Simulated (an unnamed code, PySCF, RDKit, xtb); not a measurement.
# Which structure has the formula CN−?, part 2 of 2

Only the formula CN− is given (charge -1). Aim: find the structure of lowest free energy at 200 K, then its properties.

xtb, the unnamed code and PySCF; isolated molecules. The steps go on from the part before.

## 14. Electronic excitations (TD-B3LYP/def2-SVPD)

An in-house driver calls PySCF's response routines at TD-B3LYP/def2-SVPD; it has no typed input.

Standard output:

```text
coarse grid: 2152 points
cycle   1  E = -92.7176624188  dE =  1.544e-02  |g| = 4.011e-01  |ddm| = 1.794e+00
cycle   2  E = -92.6508451234  dE =  6.682e-02  |g| = 6.942e-01  |ddm| = 2.264e+00
cycle   3  E = -92.7610190574  dE = -1.102e-01  |g| = 1.844e-01  |ddm| = 1.281e+00
cycle   4  E = -92.7698291689  dE = -8.810e-03  |g| = 8.613e-03  |ddm| = 2.064e-01
cycle   5  E = -92.7698458478  dE = -1.668e-05  |g| = 1.273e-03  |ddm| = 1.976e-02
cycle   6  E = -92.7698462761  dE = -4.284e-07  |g| = 1.577e-04  |ddm| = 2.674e-03
final grid: 22200 points
cycle   7  E = -92.7847390542  dE = -2.945e-06  |g| = 8.185e-04  |ddm| = 1.040e-02
cycle   8  E = -92.7847388051  dE =  2.492e-07  |g| = 1.361e-03  |ddm| = 3.597e-03
cycle   9  E = -92.7847391865  dE = -3.814e-07  |g| = 4.118e-04  |ddm| = 1.788e-03
cycle  10  E = -92.7847392282  dE = -4.173e-08  |g| = 1.804e-05  |ddm| = 4.205e-04
cycle  11  E = -92.7847392283  dE = -6.861e-11  |g| = 3.467e-06  |ddm| = 3.104e-05
converged SCF energy = -92.7847392283

Static polarisability (au): isotropic 22.106, principal 18.225 18.225 29.867

Singlet excitations
state   eV       nm        f      main configurations
  1   7.7653    159.7   0.00000   H-1->L+1 0.49, H-2->L+2 0.49
  2   7.7947    159.1   0.03260   H->L+2 0.90
  3   7.7947    159.1   0.03260   H->L+1 0.90
  4   7.9473    156.0   0.11686   H->L 0.97
  5   8.0460    154.1   0.00000   H-2->L+2 0.50, H-1->L+1 0.50
  6   8.0460    154.1   0.00000   H-2->L+1 0.50, H-1->L+2 0.50
  7   8.1395    152.3   0.02715   H-2->L 0.90
  8   8.1395    152.3   0.02715   H-1->L 0.90

Triplet excitations (Tamm-Dancoff, eV): 6.3373 6.3373 6.3861
```

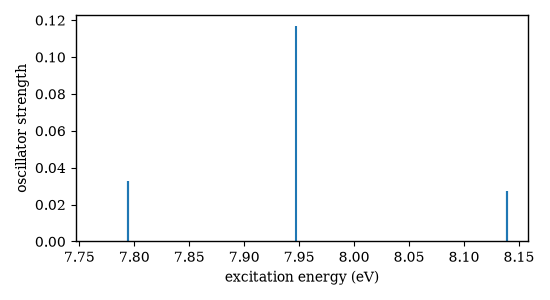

Vertical excitations as sticks.

The roots found:

| excited state | energy (eV) | strength |
| --- | --- | --- |
| 1 | 7.765 | 0.0000 |
| 2 | 7.795 | 0.0326 |
| 3 | 7.795 | 0.0326 |
| 4 | 7.947 | 0.1169 |
| 5 | 8.046 | 0.0000 |
| 6 | 8.046 | 0.0000 |
| 7 | 8.139 | 0.0272 |
| 8 | 8.139 | 0.0272 |

## 15. NMR shieldings (GIAO PBE0/pcSseg-1)

An in-house driver calls PySCF's response routines at GIAO PBE0/pcSseg-1; it has no typed input.

Standard output:

```text
coarse grid: 2152 points
cycle   1  E = -92.6609200974  dE =  2.093e-02  |g| = 4.082e-01  |ddm| = 1.481e+00
cycle   2  E = -92.6242397917  dE =  3.668e-02  |g| = 6.091e-01  |ddm| = 8.769e-01
cycle   3  E = -92.7022451915  dE = -7.801e-02  |g| = 1.658e-01  |ddm| = 4.430e-01
cycle   4  E = -92.7088869492  dE = -6.642e-03  |g| = 1.289e-02  |ddm| = 1.444e-01
cycle   5  E = -92.7089191687  dE = -3.222e-05  |g| = 1.736e-03  |ddm| = 6.883e-03
cycle   6  E = -92.7089198331  dE = -6.644e-07  |g| = 1.014e-04  |ddm| = 2.478e-03
final grid: 22200 points
cycle   7  E = -92.7200961920  dE = -3.379e-06  |g| = 2.344e-03  |ddm| = 8.394e-03
cycle   8  E = -92.7200962391  dE = -4.708e-08  |g| = 2.430e-03  |ddm| = 4.344e-03
cycle   9  E = -92.7200973038  dE = -1.065e-06  |g| = 1.012e-03  |ddm| = 1.906e-03
cycle  10  E = -92.7200975356  dE = -2.318e-07  |g| = 2.766e-05  |ddm| = 6.966e-04
cycle  11  E = -92.7200975358  dE = -1.387e-10  |g| = 3.443e-06  |ddm| = 2.621e-05
converged SCF energy = -92.7200975358

GIAO shielding tensors (ppm)
atom      isotropic    diamagn.    paramagn.     s11        s22        s33       span
  0 C        3.963     258.022    -254.059   -133.435   -133.434    278.759    412.194
  1 N      -65.382     341.988    -407.370   -269.946   -269.945    343.745    613.691
```

Isotropic shieldings, averaged over atoms that the bond graph makes equivalent (absolute, not shifts):

```csv
atoms,shielding (ppm)
C1,4.0
N2,-65.4
```

## 16. One electron fewer at the same geometry (PBE0/def2-TZVPD)

Contents of input.yaml:

```yaml
crystal:
  periodic: [false, false, false]
  atoms:
    - {symbol: C, position_ang: [0.000000, 0.000000, -0.587070]}
    - {symbol: N, position_ang: [0.000000, 0.000000, 0.587070]}
basis:
  gaussian:
    orbitals: def2-TZVPD
total_charge: 0
magnetization:
  spin_polarized: true
  initial_magnetization: 1
hamiltonian:
  xc: {name: PBE0}
```

On the command line:

```console
$ dft run input.yaml --threads 1 --pin off --max-ram 2610MiB --events-out events.jsonl --progress --plain --runs-dir runs
```

Standard output:

```text
Warning: RAYON_NUM_THREADS=1 ignored (pool sized by the plan → 1); use --threads N
Functional definition: PBE0
  name "PBE0"
  parameter a = 0.25
  parameter kappa = 0.804
  parameter beta = 0.06672455060314922
  exchange = (1 - a)*pbe_x(kappa = kappa, mu = beta*pi^2/3) + a*exact_x
  correlation = pbe_c(beta = beta)
353 factors; their error is unknown
mean field evaluation 1: about -2517.3887 eV, gradient 2.9e1 eV
mean field evaluation 2: about -2497.7622 eV, gradient 7.1e1 eV
mean field evaluation 4: about -2520.6561 eV, gradient 1.4e0 eV
mean field evaluation 8: about -2520.6757 eV, gradient 3.0e-2 eV
mean field evaluation 16: about -2520.6866 eV, gradient 1.7e-5 eV
mean field -2520.68663716 eV, -92.6335253328 hartree, gradient 2.0e-5 eV, S^2 0.764057; 1 other end points of the search recorded, 0 dependent functions left out
reference -2520.68665692 eV, -92.6335260591 hartree; 7, 6 occupied and 67, 68 virtual orbitals, 353 factors
Total energy: -2520.68665692 eV, -92.6335260591 hartree
```

Wall time 1.1 s (1 thread of Arm Neoverse V1, shared host).

Difference from the parent: 3.87 eV.

## 17. The triplet at the same geometry (PBE0/def2-TZVPD)

Contents of input.yaml:

```yaml
crystal:
  periodic: [false, false, false]
  atoms:
    - {symbol: C, position_ang: [0.000000, 0.000000, -0.587070]}
    - {symbol: N, position_ang: [0.000000, 0.000000, 0.587070]}
basis:
  gaussian: {orbitals: def2-TZVPD}
total_charge: -1
magnetization: {spin_polarized: true, initial_magnetization: 2}
hamiltonian: {xc: {name: PBE0}}
```

On the command line:

```console
$ dft run input.yaml --threads 1 --pin off --max-ram 2610MiB --events-out events.jsonl --progress --plain --runs-dir runs
```

Standard output (excerpt; [...] marks lines left out):

```text
Warning: RAYON_NUM_THREADS=1 ignored (pool sized by the plan → 1); use --threads N
Functional definition: PBE0
  name "PBE0"
[...]
353 factors; their error is unknown
[...]
a density is far from that of the atoms, so the factors are made again for it
494 factors; integrals over basis functions are off by at most 1.1e-3 eV
mean field -2518.92219034 eV, -92.5686831082 hartree, gradient 6.8e-6 eV, S^2 2.019832; 0 other end points of the search recorded, 0 dependent functions left out
reference -2518.92220879 eV, -92.5686837862 hartree; 8, 6 occupied and 66, 68 virtual orbitals, 494 factors
Total energy: -2518.92220879 eV, -92.5686837862 hartree
```

Wall time 7.2 s (1 thread of Arm Neoverse V1, shared host).

It lies 5.63 eV above the singlet.

## 18. Stability of the closed-shell solution (PBE0/def2-SVP)

Contents of calc.py:

```python
from pyscf import gto, dft

system = gto.M(
    atom=[
    ('C', (0.000000, 0.000000, -0.587070)),
    ('N', (0.000000, 0.000000, 0.587070)),
],
    charge=-1,
    verbose=3,
    max_memory=1860,
    basis='def2-svp',
)

mf = dft.RKS(system, xc='pbe0')
mf = mf.density_fit(auxbasis='def2-universal-jkfit')
mf.max_cycle = 100
mf.grids.level = 3
mf.kernel()
if not mf.converged:
    mf = mf.newton().run(mf.mo_coeff, mf.mo_occ)

etot = mf.e_tot
print('E(%s) = %.9f' % ('PBE0', etot))
mo_i, mo_e, stable_i, stable_e = mf.stability(internal=True, external=True, return_status=True)
print('stable: internal', stable_i, 'external', stable_e)
```

On the command line:

```console
$ OMP_NUM_THREADS=1 python calc.py
```

Standard output:

```text
converged SCF energy = -92.6497134775899
E(PBE0) = -92.649713478
<class 'pyscf.df.df_jk.DFRKS'> wavefunction is stable in the internal stability analysis
<class 'pyscf.df.df_jk.DFRKS'> wavefunction is stable in the real -> complex stability analysis
<class 'pyscf.df.df_jk.DFRKS'> wavefunction is stable in the RHF/RKS -> UHF/UKS stability analysis
stable: internal True external True
```

## 19. Outcome

The summary covers parts 1 to 2.

```
                                                               quantity                                                                  value
                                                 lowest structure found                                                   [C-]#N, singlet, C∞v
                                                          next finalist                          [C][N] ‡, triplet, 131.4 kcal/mol higher in G
                              share at equilibrium, among the finalists                                                                100.0 %
                                                                 funnel  3 starts, 1 minima at GFN2-xTB, 2 screening runs, 2 relaxed, 2 ranked
      harmonic wavenumbers, lowest and highest (B3LYP-D3(BJ)/def2-SVPD)                                                     2194 and 2194 cm⁻¹
                                    rotational constants, same geometry                                                             1.891 cm⁻¹
                                          HOMO energy (PBE0/def2-TZVPD)                                                               -1.33 eV
                                          LUMO energy (PBE0/def2-TZVPD)                                                                5.90 eV
HOMO–LUMO gap (to an unbound level, set by the basis) (PBE0/def2-TZVPD)                                                                7.24 eV
                                 lowest excitation (TD-B3LYP/def2-SVPD)                                                    7.77 eV (f = 0.000)
                    lowest triplet excitation, same level, Tamm-Dancoff                                                                6.34 eV
                                             vertical detachment energy                                                                3.87 eV
                                          vertical triplet less singlet                                                               +5.63 eV
```

The search ends on `[C-]#N`. The margin of 131.4 kcal/mol over the next finalist is beyond the usual error of the last level; it says nothing of structures that weren't ranked. r2SCAN-D4/def2-SVPD, B3LYP-D3(BJ)/def2-SVPD, HF/def2-TZVPPD and MP2/def2-TZVPPD already put its bonding pattern lowest among the structures in one piece. In an anion, excitations above the detachment energy lie in the continuum and hang on the basis, so they needn't be bound states. Measured bands beside the harmonic value that lies nearest after scaling by 0.96 (printed unscaled): 2053.1 cm⁻¹ (molecule matrix; quoted in “IR‐Laser Ablation of Potassium Cyanide: A Surprisingly Simple Route to Polynitrogen and Polycarbon Species”, 2020, pmc:7027886), calculated 2194 cm⁻¹. The calculated value lies +6.8 % away; anharmonicity is left out, and bands are matched by nearness alone, so a match can be wrong and a large miss can look smaller than it is. Two atoms have one connectivity; only another electronic state could lie lower.

‡ marks the bonded skeleton alone, with all bonds drawn single: no Lewis structure was assigned that passes a check against the bond lengths.
